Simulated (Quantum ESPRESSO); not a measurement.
## Magnetic state of CaSi3Ir from several starts

Aim: find out which collinear order of CaSi3Ir costs least.

Program: Quantum ESPRESSO 7.5. Level of theory: LDA; plane waves with GBRV 1.5 LDA potentials, no spin-orbit coupling. Results are calculated unless marked as measured.

## 1. Starting point

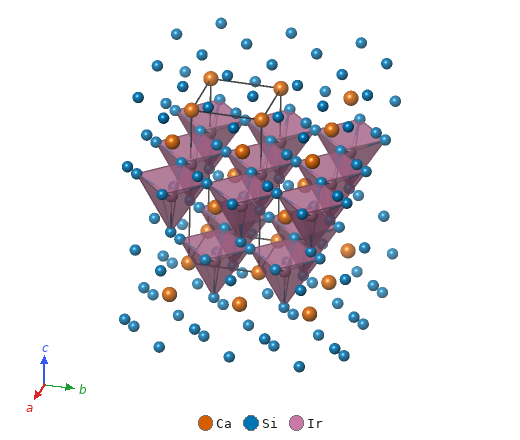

The starting structure, seen slightly off an axis (calcium orange, silicon blue, iridium pink). 2×2×1 cells are drawn. This picture shows the conventional cell, with its axes. Some periodic images of atoms are drawn too.

Structure file:

```cif
data_structure
_symmetry_space_group_name_H-M 'I4mm'
_symmetry_Int_Tables_number 107
_cell_length_a 4.1890
_cell_length_b 4.1890
_cell_length_c 9.8866
_cell_angle_alpha 90.000
_cell_angle_beta 90.000
_cell_angle_gamma 90.000
_cell_volume 173.49
loop_
_atom_site_label
_atom_site_type_symbol
_atom_site_symmetry_multiplicity
_atom_site_Wyckoff_symbol
_atom_site_fract_x
_atom_site_fract_y
_atom_site_fract_z
_atom_site_occupancy
Ca1 Ca 2 a 0.50000 0.50000 0.49997 1
Si1 Si 2 a 0.00000 0.00000 0.40895 1
Si2 Si 4 b 0.50000 0.00000 0.25904 1
Ir1 Ir 2 a 0.50000 0.50000 0.14712 1
```

The cell comes from Materials Project 2023-11-01, a database of computed structures, and need not be the stable phase.

## 2. Run 1, typed as ferro +

The signs are those of the starting moments on the seeded atoms, the atoms that are given a moment.

The input, pw.in:

```
&CONTROL
  calculation = 'scf'
  prefix = 'pwscf'
  outdir = './tmp'
  pseudo_dir = './pseudo'
  disk_io = 'nowf'
/
&SYSTEM
  ibrav = 0
  celldm(1) = 8
  nat = 5
  ntyp = 3
  ecutwfc = 40
  ecutrho = 280
  nbnd = 28
  occupations = 'smearing'
  smearing = 'fd'
  degauss = 0.00734986
  nspin = 2
  starting_magnetization(1) = 0
  starting_magnetization(2) = 0
  starting_magnetization(3) = 0.0667
/
&ELECTRONS
  conv_thr = 1d-08
  electron_maxstep = 150
  mixing_beta = 0.3
/
ATOMIC_SPECIES
Ca     40.0780 ca_lda_v1.uspp.F.UPF
Si     28.0850 si_lda_v1.uspp.F.UPF
Ir    192.2170 ir_lda_v1.2.uspp.F.UPF
CELL_PARAMETERS alat
  -0.4947547005156    0.4947547005156    1.1676812460340
   0.4947547005156   -0.4947547005156    1.1676812460340
   0.4947547005156    0.4947547005156   -1.1676812460340
ATOMIC_POSITIONS crystal
Ca      0.9999746500    0.9999746500    0.0000000000
Si      0.4089519400    0.4089519400    0.0000000000
Si      0.2590425900    0.7590425900    0.5000000000
Si      0.7590425900    0.2590425900    0.5000000000
Ir      0.6471182400    0.6471182400    0.0000000000
K_POINTS automatic
8 8 8 0 0 0
```

On the command line:

```
$ OMP_NUM_THREADS=1 mpirun -n 4 pw.x -nk 4 -in pw.in > pw.out
```

The program printed:

```text
Program PWSCF v.7.5 starts

     Message from routine setup:
     using ibrav=0 with symmetry is DISCOURAGED, use correct ibrav instead

     K-points division:     npool     =       4
     Subspace diagonalization in iterative solution of the eigenvalue problem:

     G-vector sticks info
     --------------------
     sticks:   dense  smooth     PW     G-vecs:    dense   smooth      PW
     Sum        2321    1327    459                46241    20021    4151

     Using Slab Decomposition

     bravais-lattice index     =            0
     lattice parameter (alat)  =       8.0000  a.u.
     unit-cell volume          =     585.3749 (a.u.)^3
     number of atoms/cell      =            5
     number of atomic types    =            3
     number of electrons       =        37.00
     number of Kohn-Sham states=           28
     kinetic-energy cutoff     =      40.0000  Ry
     charge density cutoff     =     280.0000  Ry
     scf convergence threshold =      1.0E-08
     mixing beta               =       0.3000
     number of iterations used =            8  plain     mixing
     Exchange-correlation= SLA  PZ   NOGX NOGC
                           (   1   1   0   0   0   0   0)

     celldm(1)=   8.000000  celldm(2)=   0.000000  celldm(3)=   0.000000
     celldm(4)=   0.000000  celldm(5)=   0.000000  celldm(6)=   0.000000

     crystal axes: (cart. coord. in units of alat)
               a(1) = (  -0.494755   0.494755   1.167681 )
               a(2) = (   0.494755  -0.494755   1.167681 )
               a(3) = (   0.494755   0.494755  -1.167681 )

     reciprocal axes: (cart. coord. in units 2 pi/alat)
               b(1) = (  0.000000  1.010602  0.428199 )
               b(2) = (  1.010602  0.000000  0.428199 )
               b(3) = (  1.010602  1.010602  0.000000 )

     PseudoPot. # 1 for Ca read from file:
     ca_lda_v1.uspp.F.UPF
     Pseudo is Ultrasoft + core correction, Zval = 10.0
     Generated by new atomic code, or converted to UPF format
     Using radial grid of  845 points,  6 beta functions with:
                l(1) =   0
                l(2) =   0
                l(3) =   1
                l(4) =   1
                l(5) =   2
                l(6) =   2
     Q(r) pseudized with  8 coefficients,  rinner =    1.500   1.500   1.500
                                                       1.500   1.500

     PseudoPot. # 2 for Si read from file:
     si_lda_v1.uspp.F.UPF
     Pseudo is Ultrasoft + core correction, Zval =  4.0
     Generated by new atomic code, or converted to UPF format
     Using radial grid of  899 points,  6 beta functions with:
                l(1) =   0
                l(2) =   0
                l(3) =   1
                l(4) =   1
                l(5) =   2
                l(6) =   2
     Q(r) pseudized with  8 coefficients,  rinner =    0.900   0.900   0.900
                                                       0.900   0.900

     PseudoPot. # 3 for Ir read from file:
     ir_lda_v1.2.uspp.F.UPF
     Pseudo is Ultrasoft + core correction, Zval = 15.0
     Generated by new atomic code, or converted to UPF format
     Using radial grid of  983 points,  7 beta functions with:
                l(1) =   0
                l(2) =   0
                l(3) =   1
                l(4) =   1
                l(5) =   1
                l(6) =   2
                l(7) =   2
     Q(r) pseudized with  8 coefficients,  rinner =    1.400   1.400   1.400
                                                       1.400   1.400

     atomic species   valence    mass     pseudopotential
     Ca               10.00    40.07800     Ca( 1.00)
     Si                4.00    28.08500     Si( 1.00)
     Ir               15.00   192.21700     Ir( 1.00)

     Starting magnetic structure
     atomic species   magnetization
     Ca              0.000
     Si              0.000
     Ir              0.067

      8 Sym. Ops. (no inversion) found

   Cartesian axes

     site n.     atom                  positions (alat units)
         1        Ca     tau(   1) = (   0.0000000  -0.0000000   2.3353033  )
         2        Si     tau(   2) = (   0.0000000  -0.0000000   0.9550510  )
         3        Si     tau(   3) = (   0.4947547   0.0000000   0.6049583  )
         4        Si     tau(   4) = (   0.0000000   0.4947547   0.6049583  )
         5        Ir     tau(   5) = (   0.0000000   0.0000000   1.5112557  )

     number of k points=    59  Fermi-Dirac smearing, width (Ry)=  0.0073
                       cart. coord. in units 2pi/alat
        k(    1) = (   0.0000000   0.0000000   0.0000000), wk =   0.0019531
        k(    2) = (   0.1263252   0.1263252   0.0000000), wk =   0.0078125
        k(    3) = (   0.2526505   0.2526505   0.0000000), wk =   0.0078125
        k(    4) = (   0.3789757   0.3789757   0.0000000), wk =   0.0078125
        k(    5) = (  -0.5053009  -0.5053009   0.0000000), wk =   0.0039062
        [... 54 further k-points ...]

     Dense  grid:    46241 G-vectors     FFT dimensions: (  60,  60,  60)

     Smooth grid:    20021 G-vectors     FFT dimensions: (  45,  45,  45)

     Generating pointlists ...
     new r_m :   0.3016 (alat units)  2.4132 (a.u.) for type    1
     new r_m :   0.2294 (alat units)  1.8355 (a.u.) for type    2
     new r_m :   0.2294 (alat units)  1.8355 (a.u.) for type    3

     Initial potential from superposition of free atoms

     starting charge      36.4934, renormalised to      37.0000

     negative rho (up, down):  1.902E-01 1.662E-01
     Starting wfcs are   34 randomized atomic wfcs

     Self-consistent Calculation

     iteration #  1     ecut=    40.00 Ry     beta= 0.30
     Davidson diagonalization with overlap
     ethr =  1.00E-02,  avg # of iterations =  3.4

     negative rho (up, down):  1.709E-01 1.519E-01

     total energy              =    -285.43717871 Ry
     estimated scf accuracy    <       1.78271204 Ry

     total magnetization       =     0.23 Bohr mag/cell
     absolute magnetization    =     0.34 Bohr mag/cell

     iteration #  2     ecut=    40.00 Ry     beta= 0.30
     Davidson diagonalization with overlap
     ethr =  4.82E-03,  avg # of iterations =  2.0

     negative rho (up, down):  1.705E-01 1.543E-01

     total energy              =    -285.87330987 Ry
     estimated scf accuracy    <       0.74837661 Ry

     total magnetization       =     0.07 Bohr mag/cell
     absolute magnetization    =     0.13 Bohr mag/cell

     iteration #  3     ecut=    40.00 Ry     beta= 0.30
     Davidson diagonalization with overlap
     ethr =  2.02E-03,  avg # of iterations =  1.0

     negative rho (up, down):  1.617E-01 1.527E-01

     total energy              =    -285.92920261 Ry
     estimated scf accuracy    <       0.04956134 Ry

     total magnetization       =     0.08 Bohr mag/cell
     absolute magnetization    =     0.15 Bohr mag/cell

     [... further iterations left out ...]

     iteration #  9     ecut=    40.00 Ry     beta= 0.30
     Davidson diagonalization with overlap
     ethr =  2.66E-08,  avg # of iterations =  2.9

     negative rho (up, down):  1.546E-01 1.545E-01

     total energy              =    -285.94149555 Ry
     estimated scf accuracy    <       0.00003607 Ry

     total magnetization       =     0.00 Bohr mag/cell
     absolute magnetization    =     0.00 Bohr mag/cell

     iteration # 10     ecut=    40.00 Ry     beta= 0.30
     Davidson diagonalization with overlap
     ethr =  2.66E-08,  avg # of iterations =  2.1

     negative rho (up, down):  1.546E-01 1.545E-01

     total energy              =    -285.94150317 Ry
     estimated scf accuracy    <       0.00000279 Ry

     total magnetization       =    -0.00 Bohr mag/cell
     absolute magnetization    =     0.00 Bohr mag/cell

     iteration # 11     ecut=    40.00 Ry     beta= 0.30
     Davidson diagonalization with overlap
     ethr =  7.54E-09,  avg # of iterations =  1.1

     negative rho (up, down):  1.546E-01 1.545E-01

     total energy              =    -285.94150312 Ry
     estimated scf accuracy    <       0.00000072 Ry

     total magnetization       =    -0.00 Bohr mag/cell
     absolute magnetization    =     0.00 Bohr mag/cell

     iteration # 12     ecut=    40.00 Ry     beta= 0.30
     Davidson diagonalization with overlap
     ethr =  1.95E-09,  avg # of iterations =  2.0

     negative rho (up, down):  1.545E-01 1.545E-01

     Magnetic moment per site  (integrated on atomic sphere of radius R)
     atom   1 (R=0.302)  charge=  8.5483  magn= -0.0000
     atom   2 (R=0.229)  charge=  1.8238  magn= -0.0000
     atom   3 (R=0.229)  charge=  1.8122  magn= -0.0000
     atom   4 (R=0.229)  charge=  1.8122  magn= -0.0000
     atom   5 (R=0.229)  charge= 11.5922  magn=  0.0000

     End of self-consistent calculation

     Number of k-points >= 100: set verbosity='high' to print the bands.

     the Fermi energy is    11.1878 ev

!    total energy              =    -285.94150323 Ry
     estimated scf accuracy    <          6.0E-09 Ry
     smearing contrib. (-TS)   =      -0.00452278 Ry
     internal energy E=F+TS    =    -285.93698045 Ry

     The total energy is F=E-TS. E is the sum of the following terms:
     one-electron contribution =     -82.62748808 Ry
     hartree contribution      =      59.18740034 Ry
     xc contribution           =     -75.23246690 Ry
     ewald contribution        =    -187.26442581 Ry

     total magnetization       =    -0.00 Bohr mag/cell
     absolute magnetization    =     0.00 Bohr mag/cell

     convergence has been achieved in  12 iterations

=------------------------------------------------------------------------------=
   JOB DONE.
=------------------------------------------------------------------------------=
```

The job ended after 2.5 min (4 MPI ranks of Arm Neoverse N1, shared host; peak memory 0.72 GiB).

The spin moment in the atom's sphere vanishes on all atoms.

Numbers from this step:

- smearing term TS: 0.06154 eV
- magnetization: 0 μB
- absolute magnetization: 0 μB
- final state: non-magnetic

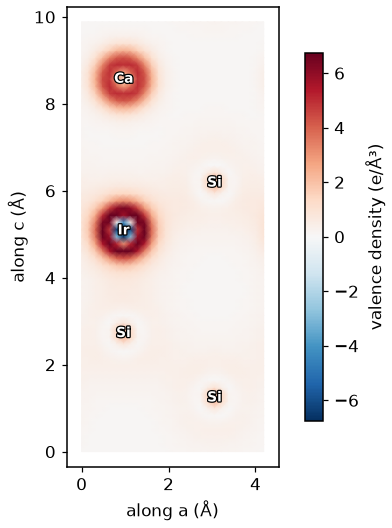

Valence density in the ac plane of the conventional cell at fractional y = 0.000, with atoms of Ca and Si and Ir within 0.2 Å of it. It is the smooth field of the valence electrons, not physical close to the nuclei. The map starts off the cell's origin, so that atoms lie inside it.

(Continued in part 2 of 2.)

[Logs and program files are shortened in this print: banners, set-up blocks, solver, clock and traceback lines can be left out without a mark of their own.]

[Logs are printed without paths, hosts, clocks, repeated set-up lines and the standing remarks that a program may print on its own settings, such as how far it seeks lower states.]

[Hosts, paths, dates, database ids (printed as entryN), source tags and the programs' standing remarks are cut or masked in the printed files.]

[Where a cell is said to come from a database of computed structures, the database is the Materials Project.]
